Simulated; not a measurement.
# Ge_Zn in ZnO (P6_3mc): charge-transition levels and formation energies

Wanted: the transition levels of a substitutional impurity in ZnO (P6_3mc), from a cell of 72 host atoms with 1 Zn taken out and 1 Ge put in.

Main program and level: unnamed code; place-levels on r2SCAN runs: charge-transition levels and formation energies with image-charge correction and potential alignment at the atomic sites; PAW set soft_1.

Experimental background.

“Band structure of ZnO from resonant x-ray emission spectroscopy” (2008, arxiv:0805.4641) quotes from earlier work for ZnO, wurtzite (bulk crystal): band gap (fundamental direct gap at Gamma, experimental literature value) 3.4 eV [Rounded literature value quoted in passing for comparison with theory; sample, method and …].

**1. The starting structure**

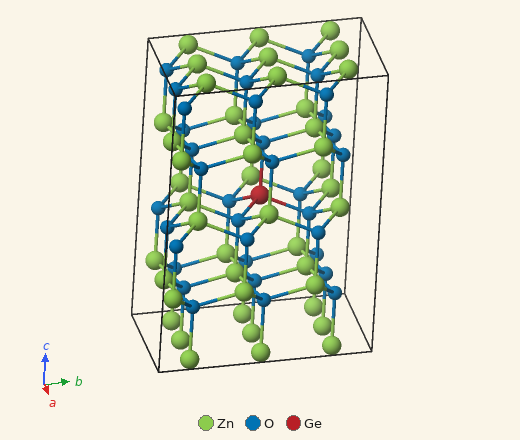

The starting structure, seen slightly off an axis (zinc green, oxygen blue, germanium red). Some periodic images of atoms are drawn too.

The cell holds 72 atoms: 35 Zn, 36 O and 1 Ge. Its edges and angles: a = 9.705 Å, b = 9.705 Å, c = 10.424 Å, α = 90.0°, β = 90.0°, γ = 120.0°. It derives from ZnO (space group P6_3mc). Nearest the centre at fractional (0.444, 0.556, 0.500): Ge38 at 0.00 Å, O11 at 1.97 Å, O43 at 1.97 Å, O35 at 1.97 Å, O40 at 1.98 Å, Zn9 at 3.21 Å, Zn41 at 3.21 Å, Zn13 at 3.21 Å.

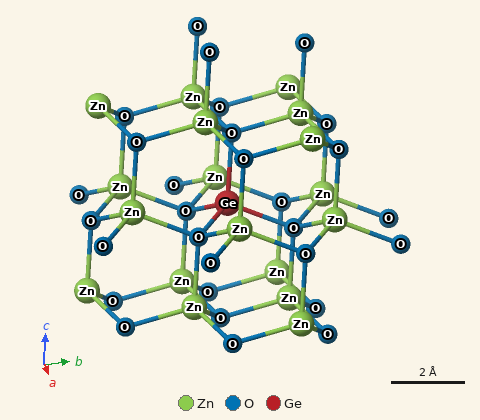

The atoms within 5 Å of the centre.

As a file:

```xyz
72
Lattice="9.7047 0.0000 0.0000 -4.8523 8.4045 0.0000 0.0000 0.0000 10.4244" Properties=species:S:1:pos:R:3 pbc="T T T"
Zn    1.6174    0.9338    2.6083
Zn    0.0000    1.8677    0.0022
O     1.6174    0.9338    4.5862
O     0.0000    1.8677    1.9801
Zn    1.6174    0.9338    7.8205
Zn    0.0000    1.8677    5.2144
O     1.6174    0.9338    9.7984
O     0.0000    1.8677    7.1923
Zn    0.0000    3.7353    2.6083
Zn   -1.6174    4.6692    0.0022
O     0.0000    3.7353    4.5862
O    -1.6174    4.6692    1.9801
Zn    0.0000    3.7353    7.8205
Zn   -1.6174    4.6692    5.2144
O     0.0000    3.7353    9.7984
O    -1.6174    4.6692    7.1923
Zn   -1.6174    6.5368    2.6083
Zn   -3.2349    7.4707    0.0022
O    -1.6174    6.5368    4.5862
O    -3.2349    7.4707    1.9801
Zn   -1.6174    6.5368    7.8205
Zn   -3.2349    7.4707    5.2144
O    -1.6174    6.5368    9.7984
O    -3.2349    7.4707    7.1923
Zn    4.8523    0.9338    2.6083
Zn    3.2349    1.8677    0.0022
O     4.8523    0.9338    4.5862
O     3.2349    1.8677    1.9801
Zn    4.8523    0.9338    7.8205
Zn    3.2349    1.8677    5.2144
O     4.8523    0.9338    9.7984
O     3.2349    1.8677    7.1923
Zn    3.2349    3.7353    2.6083
Zn    1.6174    4.6692    0.0022
O     3.2349    3.7353    4.5862
O     1.6174    4.6692    1.9801
Zn    3.2349    3.7353    7.8205
Ge    1.6174    4.6692    5.2144
O     3.2349    3.7353    9.7984
O     1.6174    4.6692    7.1923
Zn    1.6174    6.5368    2.6083
Zn    0.0000    7.4707    0.0022
O     1.6174    6.5368    4.5862
O     0.0000    7.4707    1.9801
Zn    1.6174    6.5368    7.8205
Zn    0.0000    7.4707    5.2144
O     1.6174    6.5368    9.7984
O     0.0000    7.4707    7.1923
Zn    8.0872    0.9338    2.6083
Zn    6.4698    1.8677    0.0022
O     8.0872    0.9338    4.5862
O     6.4698    1.8677    1.9801
Zn    8.0872    0.9338    7.8205
Zn    6.4698    1.8677    5.2144
O     8.0872    0.9338    9.7984
O     6.4698    1.8677    7.1923
Zn    6.4698    3.7353    2.6083
Zn    4.8523    4.6692    0.0022
O     6.4698    3.7353    4.5862
O     4.8523    4.6692    1.9801
Zn    6.4698    3.7353    7.8205
Zn    4.8523    4.6692    5.2144
O     6.4698    3.7353    9.7984
O     4.8523    4.6692    7.1923
Zn    4.8523    6.5368    2.6083
Zn    3.2349    7.4707    0.0022
O     4.8523    6.5368    4.5862
O     3.2349    7.4707    1.9801
Zn    4.8523    6.5368    7.8205
Zn    3.2349    7.4707    5.2144
O     4.8523    6.5368    9.7984
O     3.2349    7.4707    7.1923
```

Known beforehand: the electronic dielectric constant, (5.30, 5.30, 5.34), and the static one, (10.07, 10.07, 10.93), from a response run on this crystal (DFPT, PBEsol) at that run's own cell.

The cell's shortest repeat is 9.7 Å.

**2. The runs of each charge state**

A transition level is the Fermi level at which two charge states cost the same, so each charge needs its own total energy, at its own relaxed structure.

Random displacements of about 0.05 Å break the site symmetry at the start, so that the relaxation can reach a distorted minimum if there is one. Forces are taken at one point at (¼, ¼, ¼). The cell holds 1 electron more than the neutral one, with a uniform background that keeps it neutral on the whole. The electron count is odd, so at least one spin is unpaired; this run locks the moment at 1 μB.

The sampling was tested on the host first: at the k-points planned (1x1x1 shifted 0.25 0.25 0.25) its energy lies -0.008 eV an atom from the dense-mesh value, under the bound of 0.02 eV set for this test; that bounds the host's error, not the defect's.

One of the inputs; charge, spin and start change from state to state.

File qm1_M1.relax/input.yaml:

```yaml
crystal:
  lattice:
    - [3.23489549, 0.0, 0.0]
    - [-1.61744775, 2.80150168, 0.0]
    - [0.0, 0.0, 5.2122085]
  atoms:
    - { symbol: Zn, position: [0.66666667, 0.33333333, 0.50041752] }
    - { symbol: Zn, position: [0.33333333, 0.66666667, 0.00041752] }
    - { symbol: O, position: [0.66666667, 0.33333333, 0.87989248] }
    - { symbol: O, position: [0.33333333, 0.66666667, 0.37989248] }
  supercell: [3, 3, 2]
  defects: [{ substitution: { at: 37, symbol: Ge } }]
total_charge: -1
basis:
  ecutwfc: 500
  xc_grid: 2
hamiltonian:
  xc: r2scan
  pseudopotentials: { kind: paw, paw: { folder: soft_1 } }
kpoints:
  mp_grid: { grid: [1, 1, 1], shift: [0.25, 0.25, 0.25] }
magnetization:
  spin_polarized: true
  initial_magnetization: 1
  spin_locking: { lock_magnetization: hard }
scf:
  occupations: { method: fixed }
  max_iter: 100
output:
  forces: true
  charged_corrections: { epsilon: [5.3, 5.3, 5.34], static_epsilon: [10.07, 10.07, 10.93] }
relax:
  f_tol: 0.02
  max_steps: 80
  random_displacement: { amplitude: 0.05, seed: 724 }
checkpoint:
  write: "../qm1_M1.relax.run"
  compress: false
  write_wavefunctions: true
  write_every: 100000
```

The run is started by

```sh
$ dft run input.yaml --threads 4 --pin off --max-ram 15073MiB --backend cpu --events-out ev --progress --plain --runs-dir out
```

The relaxed structure is kept and the sampling changed to a 2×2×2 shifted mesh.

The run of this state that the levels use, under r2SCAN:

File qm1_M1.point/input.yaml:

```yaml
crystal:
  checkpoint: "../qm1_M1.relax.run"
  host: checkpoint
total_charge: -1
basis:
  ecutwfc: 500
  xc_grid: 2
hamiltonian:
  xc: r2scan
  pseudopotentials: { kind: paw, paw: { folder: soft_1 } }
kpoints:
  mp_grid: { grid: [2, 2, 2], shift: [0.5, 0.5, 0.5] }
magnetization:
  spin_polarized: true
  initial_magnetization: 1
  spin_locking: { lock_magnetization: hard }
scf:
  occupations: { method: fermi_dirac, width: 0.01 }
  max_iter: 100
output:
  forces: true
  eigenvalues: true
  charged_corrections:
    epsilon: [5.3, 5.3, 5.34]
    static_epsilon: [10.07, 10.07, 10.93]
    defect_position: [0.444444, 0.555556, 0.500209]
  eigenstates: { localisation: true }
  populations: true
  efg: {}
checkpoint:
  read: "../qm1_M1.relax.run"
  write: "../qm1_M1.point.run"
  compress: false
  write_wavefunctions: false
  write_every: 100000
```

Relaxations under r2SCAN at one point at (¼, ¼, ¼); times on 4 threads of Arm Neoverse V1, shared host:

| charge | moment (μB) | occupations | outcome | steps | largest displacement against the far atoms (Å) | time |
| --- | --- | --- | --- | --- | --- | --- |
| −1 | 1 | fixed | converged | 12 | 1.01 | 14 min |
| 0 | 0 | fixed | converged | 12 | 0.85 | 6.5 min |
| +1 | 1 | fixed | converged | 7 | 0.18 | 9.1 min |
| +2 | 0 | fixed | converged | 6 | 0.19 | 3.9 min |

Single points under r2SCAN at a 2×2×2 shifted mesh; times on 4 threads of Arm Neoverse V1, shared host:

| charge | moment (μB) | occupations | outcome | time |
| --- | --- | --- | --- | --- |
| −1 | 1 | fermi-dirac | converged | 8.3 min |
| 0 | 0 | fermi-dirac | converged | 3.6 min |
| +1 | 1 | fermi-dirac | converged | 8.8 min |
| +2 | 0 | fermi-dirac | converged | 3.3 min |

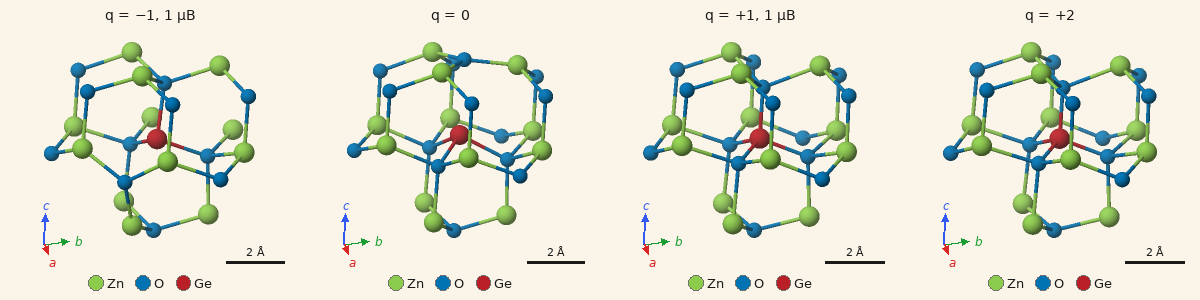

The structures near the centre after relaxation with r2SCAN, by charge.

Distances (Å) from Ge38 to the nearest atoms after relaxation with r2SCAN:

| charge | moment (μB) | 1. | 2. | 3. | 4. | 5. | 6. |
| --- | --- | --- | --- | --- | --- | --- | --- |
| −1 | 1 | O 1.92 | O 1.92 | O 1.95 | O 2.79 | Zn 2.99 | Zn 3.14 |
| 0 | 0 | O 1.94 | O 1.94 | O 1.95 | O 2.75 | Zn 3.21 | Zn 3.21 |
| +1 | 1 | O 1.79 | O 1.80 | O 1.80 | O 1.80 | O 3.23 | Zn 3.25 |
| +2 | 0 | O 1.79 | O 1.79 | O 1.79 | O 1.79 | O 3.22 | Zn 3.26 |

**3. place-levels, r2SCAN**

A charged cell interacts with its images and the background, and its potential has another zero than the host's. place-levels removes the first by a point-charge model, screened by the static dielectric constant since the ions have relaxed around the charge, and the second by comparing potentials at atoms far from the defect.

The host is a run of the defect-free crystal in the same cutoffs, grids and k-points, so that basis and sampling errors cancel in part in the differences. The host is run in a cell of 4 atoms on a matching mesh. Its band edges are searched through the zone by a band path, so the gap is smaller than, or equal to, that on the mesh. Chemical potentials are energies per atom of Zn (hcp) and Ge (diamond), run with the same functional and cutoff.

File levels.point.yaml:

```yaml
host:
  run: host.point.run
states: [qm1_M1.point.run, q0.point.run, qp1_M1.point.run, qp2.point.run]
geometry_from:
  qm1_M1.point.run: qm1_M1.relax.run
  q0.point.run: q0.relax.run
  qp1_M1.point.run: qp1_M1.relax.run
  qp2.point.run: qp2.relax.run
  host.point.run: host.relax.run
chemical_potentials:
  Zn:
    energy: -3325.676395
    dataset: "<sha256 of the dataset>"
  Ge:
    energy: -4302.915218
    dataset: "<sha256 of the dataset>"
epsilon: [5.3, 5.3, 5.34]
static_epsilon: [10.07, 10.07, 10.93]
vertical:
  - { from: qm1_M1.point.run, to: qm1_M1.point_neutral.run }
  - { from: qp1_M1.point.run, to: qp1_M1.point_neutral.run }
  - { from: qp2.point.run, to: qp2.point_neutral.run }
```

The run is started by

```sh
$ dft place-levels levels.point.yaml -- --threads 4 --pin off --max-ram 15073MiB
```

Numbers of over 12 decimals in the logs are rounded to 6 here.

Log:

```text
[... repeated set-up lines and file paths are left out, and long positions are rounded to six places ...]
(+2/+1) 1.267 eV above the valence edge (+1.658 eV without the band-filling correction), in the conduction band
(+1/0) 2.623 eV above the valence edge (+2.232 eV without the band-filling correction), in the conduction band; not on the lower envelope
(0/-1) 1.386 eV above the valence edge (+2.660 eV without the band-filling correction), in the conduction band; not on the lower envelope
(+1/-1) 2.005 eV above the valence edge (+2.446 eV without the band-filling correction), in the conduction band: charges between them are lowest nowhere
formation energy of charge +2: -1.825 eV with the Fermi level at the valence edge
formation energy of charge +1: -0.558 eV with the Fermi level at the valence edge
formation energy of charge 0: +2.065 eV with the Fermi level at the valence edge
formation energy of charge -1: +3.451 eV with the Fermi level at the valence edge
vertical -1 to 0: no energy, since no alignment is typed
  the change from vertical[0].from (qm1_M1.point.run) to vertical[0].to (qm1_M1.point_neutral.run): by its potential at epsilon [5.3, 5.3, 5.34] it stands at 0.002 0.994 0.968, with an rms radius of about 6.2 Å (3.3 3.3 4.0 Å across the planes of the cell's [...]
vertical +1 to 0: no energy, since no alignment is typed
  the change from vertical[1].from (qp1_M1.point.run) to vertical[1].to (qp1_M1.point_neutral.run): by its potential at epsilon [5.3, 5.3, 5.34] it stands at 0.482 0.519 0.487, with an rms radius of about 5.3 Å (2.9 2.9 3.3 Å across the planes of the cell's [...]
vertical +2 to 0: no energy, since no alignment is typed
  the change from vertical[2].from (qp2.point.run) to vertical[2].to (qp2.point_neutral.run): by its potential at epsilon [5.3, 5.3, 5.34] it stands at 0.483 0.517 0.486, with an rms radius of about 5.4 Å (3.0 3.0 3.3 Å across the planes of the cell's [...]
  edges by r2scan, gap 1.235 eV; the host is sampled to repeats of 19.41 Å
  the defect's cells are sampled to repeats of 19.41 Å, like sampling
  charge +2: -141210.4771 eV with its correction of +0.928 eV, at epsilon [10.07, 10.07, 10.93], aligned at sites: +0.0454 eV, mean over 33 atomic sites at or beyond 4.85 Å from the defect at [0.4444, 0.5556, 0.5002], with +0.000000 for the charge's moments [...]
  charge +1: -141201.9015 eV with its correction of +0.335 eV, at epsilon [10.07, 10.07, 10.93], aligned at sites: +0.1254 eV, mean over 33 atomic sites at or beyond 4.85 Å from the defect at [0.4444, 0.5556, 0.5002], with +0.000000 for the charge's moments [...]
  charge 0: +0.000 eV for its dipole among its images, +0.000 omitted
  charge -1: -141183.1735 eV with its correction of -0.002 eV, at epsilon [10.07, 10.07, 10.93], aligned at sites: +0.2115 eV, mean over 33 atomic sites at or beyond 4.85 Å from the defect at [0.4444, 0.5556, 0.5002], with +0.015651 for the charge's moments [...]
  of states[3] (qp2.point.run): how wide its charge is, is not read beside other atoms or cores, and a band state would take no correction. [...]
  of states[2] (qp1_M1.point.run): how wide its charge is, is not read beside other atoms or cores, and a band state would take no correction. [...]
  of states[1] (q0.point.run): its displacements don't fall off away from the defect: farther atoms stand 0.041 Å off the host's places. [...]
  of states[0] (qm1_M1.point.run): it parts from the run at its places by a charge that spreads by about 3.3 Å along one vector (1.5 Å or more is wide), by its potential at epsilon [5.3, 5.3, 5.34], taken for that of held ions (one typed too small widens it), [...]
  of vertical[0].from (qm1_M1.point.run): its displacements don't fall off away from the defect: farther atoms stand 0.043 Å off the host's places. [...]
  of vertical[0].to (qm1_M1.point_neutral.run): its displacements don't fall off away from the defect: farther atoms stand 0.043 Å off the host's places. [...]
  of vertical[1].from (qp1_M1.point.run): its moments are held at its close (magnetization.spin_locking), by a field of 0.263 eV a Bohr magneton, and its energy and levels are of the state that this holds: a run that lets them go can end lower; [...]
  of vertical[2].from (qp2.point.run): it parts from the run at its places by a charge that spreads by about 3 Å along one vector (1.5 Å or more is wide), by its potential at epsilon [5.3, 5.3, 5.34], taken for that of held ions (one typed too small widens [...]
```

The job ended after 0.53 s (4 threads of Arm Neoverse V1, shared host).

Levels between the charges placed, in eV above the valence top:

|  | gap (eV) | (+2/+1) | (+1/0) | (0/−1) |
| --- | --- | --- | --- | --- |
| r2SCAN | 1.23 | 1.27 | 2.62 | 1.39 |

Corrections by state:

| charge | moment (μB) | image terms and alignment (eV) | band filling (eV) | ε used | over the lowest of its charge, as the program ranks them, band filling apart (eV) |
| --- | --- | --- | --- | --- | --- |
| +2 | 0.0 | 0.928 | - | principal values (10.07, 10.07, 10.93) | 0.000 |
| +1 | 1.0 | 0.335 | -0.391 | principal values (10.07, 10.07, 10.93) | 0.000 |
| 0 | 0.0 | 0.000 | - | - | 0.000 |
| −1 | 1.0 | -0.002 | -1.274 | principal values (10.07, 10.07, 10.93) | 0.000 |

The charged structures listed were also run neutral, and place-levels reads from each pair, by the potential or the spins, how wide the charge is by which they differ; that can be the carrier of either run.

| charge | rms radius (Å) | spread where it is widest against the cell (Å) | wide from (Å) | reading |
| --- | --- | --- | --- | --- |
| +2 | 5.4 | 2.98 | 1.46 | wide |
| +1 | 5.3 | 2.94 | 1.46 | wide |
| −1 | 6.2 | 3.30 | 1.46 | wide |

The neutral runs of these pairs need not share the spin of the lowest neutral state, and very wide values only mean spread over the cell.

From the program's caveats on the states, each cut to its opening words:

- charge +2, +1 (1 μB): how wide its charge is, is not read beside other atoms or cores, and a band state would take no correction
- charge +1 (1 μB): a band-filling correction moves a carrier to the host's band edge, which changes its energy by -0.391 eV
- charge +1 (1 μB): its alignment with the host at atomic sites is doubtful: the mean over the far sites moves by -0.0649 eV from their farther parts to their nearer, more than [...]
- charge +1 (1 μB): its moments are held at its close (magnetization.spin_locking), by a field of 0.263 eV a Bohr magneton, and its energy and levels are of the state that this [...]
- charge +1 (1 μB), −1 (1 μB): flagged: stability check not made
- charge 0: its displacements don't fall off away from the defect: farther atoms stand 0.041 Å off the host's places
- charge −1 (1 μB): it parts from the run at its places by a charge that spreads by about 3.3 Å along one vector (1.5 Å or more is wide), by its potential at epsilon [5.3, 5.3, [...]
- charge −1 (1 μB): a band-filling correction moves a carrier to the host's band edge, which changes its energy by -1.274 eV
- charge −1 (1 μB): the far atoms show a dipole or second moment of the defect's charge, for which the correction takes or leaves out 0.059 eV: further moments aren't read, and [...]
- charge −1 (1 μB): its displacements don't fall off away from the defect: farther atoms stand 0.043 Å off the host's places
- charge −1 (1 μB): its moments are held at its close (magnetization.spin_locking), by a field of 0.203 eV a Bohr magneton, and its energy and levels are of the state that this [...]

The host's formation energy from the elements is -1.633 eV per atom; it sets how far the chemical potentials can move.

(Part 1 of 2 ends here.)

[Logs are printed without paths, hosts, clocks, repeated set-up lines and the standing remarks that a program may print on its own settings, such as how far it seeks lower states.]

[Hosts, paths, dates, database ids (printed as entryN), source tags and the programs' standing remarks are cut or masked in the printed files.]

[Where a table of states has a column of steps, it counts the stored structures, which are thinned; the runs took as many ionic steps or more.]

[A defect's name tells the site on which it was built; relaxed atoms can leave that site.]

[For some hosts the program warned that the k-mesh of the response run may be too coarse for force constants and the static dielectric constant; such warnings are not shown here.]
